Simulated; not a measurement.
TiO2: single-point calculation

System: TiO2 (12 atoms in the cell).
Method: DFT, PBE, plane waves, PAW, no spin polarisation.

The structure derives from a Materials Project entry.

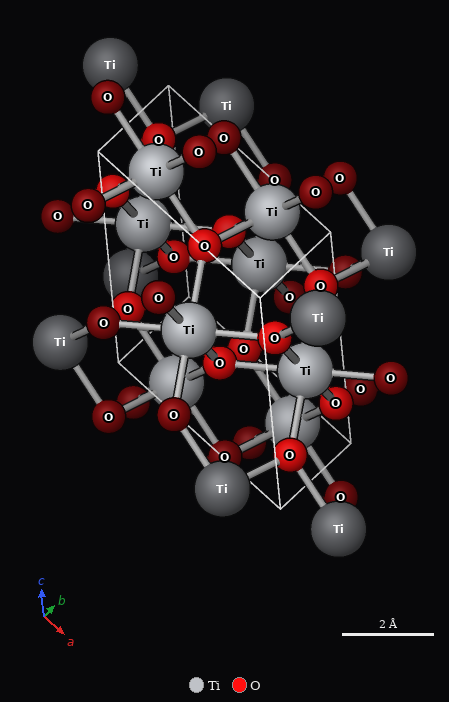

The structure as given in the input (ball-and-stick view of the cell of the calculation, seen slightly off an axis; neighbours outside the cell are drawn fainter). An atom can appear more than once, as a periodic image.

## Input
```yaml
crystal:
  lattice:
    - [4.6433174629, 0.0, -2.9638682771]
    - [-4.6433174629, 0.0, -2.9638682771]
    - [0.0, 4.6433174629, 2.9638682771]
  atoms:
    - { symbol: Ti, position: [0.0, 0.5, 0.5] }
    - { symbol: Ti, position: [0.5, 0.0, 0.5] }
    - { symbol: Ti, position: [0.75, 0.75, 0.0] }
    - { symbol: Ti, position: [0.25, 0.25, 0.0] }
    - { symbol: O, position: [0.9448714801, 0.25, 0.6948714801] }
    - { symbol: O, position: [0.4448714801, 0.75, 0.6948714801] }
    - { symbol: O, position: [0.0, 0.1948714801, 0.1948714801] }
    - { symbol: O, position: [0.5, 0.6948714801, 0.1948714801] }
    - { symbol: O, position: [0.0, 0.8051285199, 0.8051285199] }
    - { symbol: O, position: [0.5, 0.3051285199, 0.8051285199] }
    - { symbol: O, position: [0.5551285199, 0.25, 0.3051285199] }
    - { symbol: O, position: [0.0551285199, 0.75, 0.3051285199] }
basis:
  ecutwfc: "600 eV"
kpoints:
  mp_grid: { grid: [6, 6, 6] }
hamiltonian:
  xc: pbe
scf:
  occupations: { method: tetrahedron_uncorrected }
output:
  forces: true
  eigenvalues: true
  stress: true
```

Hardware: 2 threads of Arm Neoverse V1, 24 GiB of memory available, shared host.

Command:
```bash
dft run input.yaml --threads 2 --pin off --max-ram 5120MiB --backend cpu --events-out ev --progress --plain --runs-dir out
```

## The program's output
```
Engine: dft, aarch64-unknown-linux-gnu
Pseudopotentials: kind: paw
Pseudopotential: Ti, paw, valence charge 12, recommended cutoff 420 eV (normal), Ti.paw
Pseudopotential: O, paw, valence charge 6, recommended cutoff 420 eV (normal), O.paw
Functional definition: PBE
  parameter kappa = 0.804
  parameter beta = 0.06672455060314922
  exchange = pbe_x(kappa = kappa, mu = beta*pi^2/3)
  correlation = pbe_c(beta = beta)
Crystal: 12 atoms, lattice volume = 127.804 Å³
Basis set: ecut = 600 eV, 4207 PW (Γ), exchange–correlation on 90×90×90 points (8 copies of the dense FFT grid, shifted against one another)
Bands: 60, of which v1, the nominal top of the filled ones, is band 48 counted from 1 (47 counted from 0)
Symmetry: 32 space group operations
Space group: P42/mnm (ITA 136), of the structure as read, at distance tolerance 5.0e-5 Å
k-points: 30 of 216
Non-local potential: Ti, projectors of the file, l = 0: 3, l = 1: 2, l = 2: 3, l = 3: 1
Non-local potential: O, projectors of the file, l = 0: 2, l = 1: 2, l = 2: 1
PAW form: soft (Blöchl's): semilocal exchange-correlation on the pseudo side does not see the compensation charge
PAW one-centre angular grid: Ti, 590 points (default); XC on 64 Gauss nodes
PAW one-centre angular grid: O, 110 points (default); XC on 64 Gauss nodes
Initial density: superposition of atomic densities (neutral atoms: chi_scale 0, normalization atom), corrected by the library's trained network
Initial wavefunctions: pseudopotential atomic-orbital guess
Functional: x = pbe(κ = 0.804, μ = 0.2195149727645171), c = pbe(β = 0.06672455060314922)
SCF iter   1: F=—  HF=-14554.659654 eV  |F-HF|=—  |Δ(HF+E_count)|=         —  Δρ=2.39e-3  dr2=4.07e-3  ethr=1.77e-3  ⟨swp⟩=5.0  Hψ=6596  notcnv=0  defer=24
preconditioner: auto → Resta (q_TF=auto, 2.601 Å⁻¹)  ε∞=9.0  [insulator: Δε(μ)=1.838 eV  Ē_g=9.289 eV  n_scr=42 (ndim 8)  ℏωp=26.3 eV  f_vac=0.024  ε∞_Penn≈9.0]
SCF iter   2: F=—  HF=-14554.660827 eV  |F-HF|=—  |Δ(HF+E_count)|=   1.17e-3  Δρ=1.43e-3  dr2=1.10e-3  ethr=4.24e-6  ⟨swp⟩=3.2  Hψ=3440  notcnv=0  defer=166
SCF iter   3: F=—  HF=-14554.661307 eV  |F-HF|=—  |Δ(HF+E_count)|=   4.80e-4  Δρ=7.17e-4  dr2=3.91e-4  ethr=1.15e-6  ⟨swp⟩=2.2  Hψ=2558  notcnv=0  defer=166
SCF iter   4: F=—  HF=-14554.661565 eV  |F-HF|=—  |Δ(HF+E_count)|=   2.58e-4  Δρ=1.12e-4  dr2=1.31e-5  ethr=4.07e-7  ⟨swp⟩=2.3  Hψ=2564  notcnv=0  defer=166
SCF iter   5: F=—  HF=-14554.661512 eV  |F-HF|=—  |Δ(HF+E_count)|=   5.27e-5  Δρ=3.89e-5  dr2=1.76e-6  ethr=1.37e-8  ⟨swp⟩=2.4  Hψ=2814  notcnv=0  defer=166
SCF iter   6: F=—  HF=-14554.661513 eV  |F-HF|=—  |Δ(HF+E_count)|=   4.88e-7  Δρ=1.42e-5  dr2=2.40e-7  ethr=1.83e-9  ⟨swp⟩=2.0  Hψ=2568  notcnv=0  defer=166
SCF iter   7: F=-14554.661513 eV  HF=-14554.661513 eV  |F-HF|=1.25e-8  |Δ(HF+E_count)|=   2.18e-7  Δρ=3.83e-6  dr2=1.80e-8  ethr=1.04e-10  ⟨swp⟩=6.7  Hψ=6527  notcnv=0
SCF 1 converged in 7 iterations: F = -14554.661513 eV  dr2 = 1.80e-8
  greatest PAW one-centre occupation: 0.999 electrons in one spin orbital (limit 2), on the Ti atom at site 1 (counted from 0), in its partial waves of l = 0
```

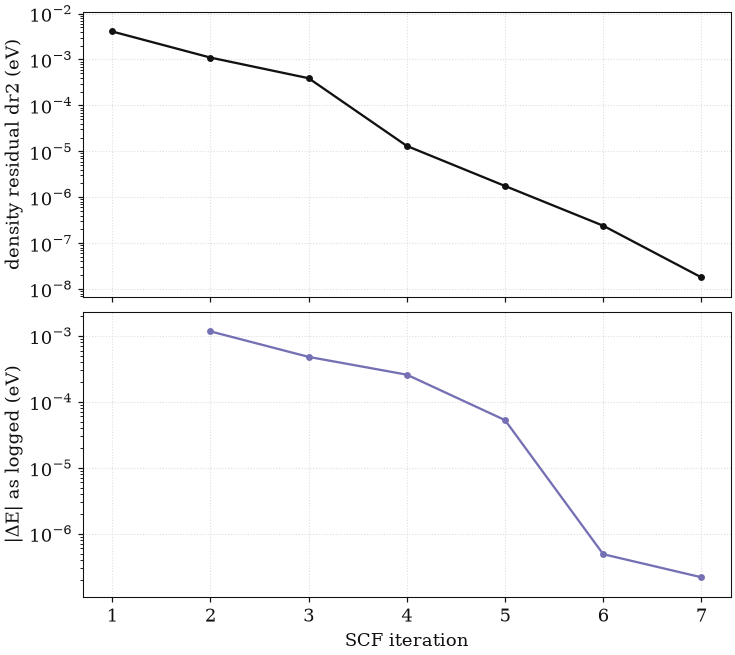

Convergence of the self-consistent field: density residual dr2 and size of the energy change against the SCF iteration. The residual falls at every step.

```
SCF converged after 7 iterations
Free energy (F): -14554.661513 eV
Harris-Foulkes:  -14554.661513 eV  (|F-HF|=1.25e-8)
Internal energy: -14554.661513 eV  (E = F + TS)
E sigma→0 (E₀):  -14554.661513 eV
Fermi energy:    8.761286 eV
--- Per-component energies (eV) ---
  E_band       = -813.737416
  E_kinetic    = 2487.050507
  E_local      = -6260.839366  (includes V_loc(G=0)·N_el)
  E_nonlocal   = 393.464117
  E_hartree    = 2381.443142
  E_xc         = -983.936758
  E_vxc        = -1246.008937  (∫ρ·V_xc dr)
  E_paw        = -5443.191698  (= ΣΔE_a)
  E_vpaw       = -950.285565  (= ΣTr[D̂ρ^β])
  E_aug_tail   = 0.005080  (compensation charges beyond the density's cutoff)
  E_ewald      = -7128.656536
  E_smearing   = -0.000000  (= −TS)
  E_closure    = -0.000000  (closes the sum)
  Σ components = -14554.661513   (vs F -14554.661513, Δ=0.00e0)
--- Forces (eV/Å), atoms counted from 1 ---
  atom   1  Ti    -0.00000000    -0.00000000     0.00000000
  atom   2  Ti    -0.00000000    -0.00000000     0.00000000
  atom   3  Ti    -0.00000000     0.00000000     0.00000000
  atom   4  Ti     0.00000000     0.00000000     0.00000000
  atom   5  O     -0.00019612    -0.00019612     0.00000000
  atom   6  O     -0.00019612    -0.00019612     0.00000000
  atom   7  O      0.00019612    -0.00019612     0.00000000
  atom   8  O      0.00019612    -0.00019612     0.00000000
  atom   9  O     -0.00019612     0.00019612     0.00000000
  atom  10  O     -0.00019612     0.00019612     0.00000000
  atom  11  O      0.00019612     0.00019612    -0.00000000
  atom  12  O      0.00019612     0.00019612    -0.00000000
  max |Σ_I F_I| component: 7.81e-18 eV/Å
--- Stress (GPa, compression-positive) ---
        0.010542       0.000000       0.000000
        0.000000       0.010542       0.000000
        0.000000       0.000000      -0.003281
  P = ⅓ Tr σ = 0.0059 GPa (0.059 kbar)
--- Band table (eV; the first three rows and the last of 30) ---
  k-point 0: bands = ["-48.1383", "-48.1235", "-48.0916", "-48.0916", "-24.6613", "-24.6613", "-24.4358", "-24.4358", "-24.3014", "-24.3014", "-24.2877", "-24.2877", "-24.2847", "-24.2847", "-24.2432", "-24.2128", "-9.3131", "-8.1834", "-8.0700", "-8.0700", "-7.7851", "-7.7851", "-7.4955", "-7.4955", "3.1217", "3.5577", "4.0261", "4.2015", "4.2015", "4.3029", "4.3029", "5.0561", "5.0561", "5.3278", "5.3278", "6.0560", "6.0560", "6.2573", "6.2573", "6.8794", "7.5536", "7.5536", "8.0955", "8.0955", "8.1009", "8.3349", "8.3349", "8.7613", "10.6208", "10.9054", "11.1738", "11.2497", "11.2497", "11.3169", "11.3169", "11.9308", "11.9308", "11.9662", "11.9662", "13.0010"]
  k-point 1: bands = ["-48.1373", "-48.1245", "-48.0916", "-48.0916", "-24.6638", "-24.6638", "-24.4280", "-24.4273", "-24.2989", "-24.2989", "-24.2941", "-24.2934", "-24.2873", "-24.2873", "-24.2411", "-24.2148", "-9.2209", "-8.1943", "-8.1368", "-8.1368", "-7.7175", "-7.7175", "-7.5805", "-7.5282", "3.2925", "3.6602", "4.0148", "4.0148", "4.1981", "4.5705", "4.5705", "5.0662", "5.0732", "5.3452", "5.3452", "6.0999", "6.1033", "6.1033", "6.2161", "6.8957", "7.4452", "7.4452", "7.8516", "7.9354", "7.9987", "7.9987", "8.1225", "8.6705", "10.7667", "11.0782", "11.0782", "11.0929", "11.3506", "11.3640", "11.3899", "11.9596", "11.9596", "12.1760", "12.1760", "13.0992"]
  k-point 2: bands = ["-48.1346", "-48.1272", "-48.0916", "-48.0916", "-24.6686", "-24.6686", "-24.4074", "-24.4056", "-24.3175", "-24.3157", "-24.2941", "-24.2941", "-24.2861", "-24.2861", "-24.2356", "-24.2204", "-8.9655", "-8.3076", "-8.2285", "-8.2285", "-7.7110", "-7.6241", "-7.6241", "-7.6112", "3.6662", "3.8833", "3.8926", "3.8926", "4.7521", "4.8127", "4.8127", "5.0906", "5.1033", "5.4628", "5.4628", "5.7977", "6.0138", "6.2417", "6.2417", "6.8220", "6.9858", "7.1122", "7.1122", "7.5710", "7.8412", "7.8412", "7.9113", "8.3822", "10.7814", "10.7814", "11.0490", "11.2978", "11.5759", "11.6421", "11.7875", "11.9498", "11.9498", "12.4761", "12.4761", "12.7521"]
  k-point 29: bands = ["-48.1308", "-48.1308", "-48.0917", "-48.0917", "-24.6620", "-24.6620", "-24.4466", "-24.4466", "-24.2996", "-24.2996", "-24.2864", "-24.2864", "-24.2779", "-24.2779", "-24.2279", "-24.2279", "-8.6734", "-8.6734", "-7.9855", "-7.9855", "-7.8907", "-7.8907", "-7.6153", "-7.6153", "3.3568", "3.3568", "4.4021", "4.4021", "4.9923", "4.9923", "5.1729", "5.1729", "5.2213", "5.2213", "5.9925", "5.9925", "6.0286", "6.0286", "6.5371", "6.5371", "6.6505", "6.6505", "7.3642", "7.3642", "7.5226", "7.5226", "7.7282", "7.7282", "10.6536", "10.6536", "11.2686", "11.2686", "11.6630", "11.6630", "11.9252", "11.9252", "12.3607", "12.3607", "12.5346", "12.5346"]
```

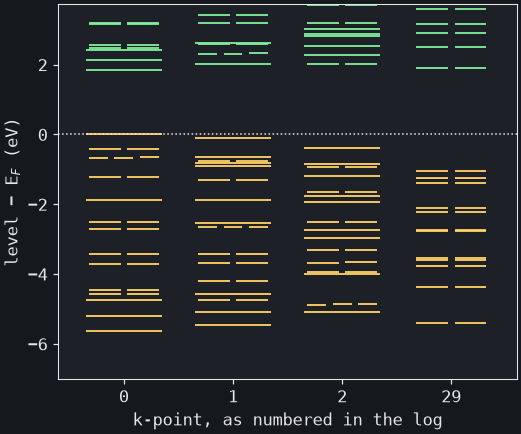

Kohn–Sham levels near the Fermi level (dotted) at the few k-points that the log prints; levels within 0.02 eV of each other stand side by side. Among these points the highest filled and lowest empty levels are 1.86 eV apart, which is the gap on the mesh.

## Summary

| quantity | value |
| --- | --- |
| outcome | converged |
| space group (tolerance 0.01 Å) | P4₂/mnm (136) |
| electrons treated | 96 |
| free energy | −14554.6615 eV |
| Fermi energy | 8.761 eV |
| gap on the k-point mesh | 1.86 eV |
| pressure | 0.01 GPa |
| largest force (length of the vector) | under 0.001 eV/Å |
| wall time | 10 s (CPU time 20 s) |
| peak memory | 0.64 GiB |

Settings chosen away from the usual ones: basis.ecutwfc set to 600 eV (from 420); scf.occupations.width removed; scf.occupations.method set to tetrahedron_uncorrected (from gaussian).
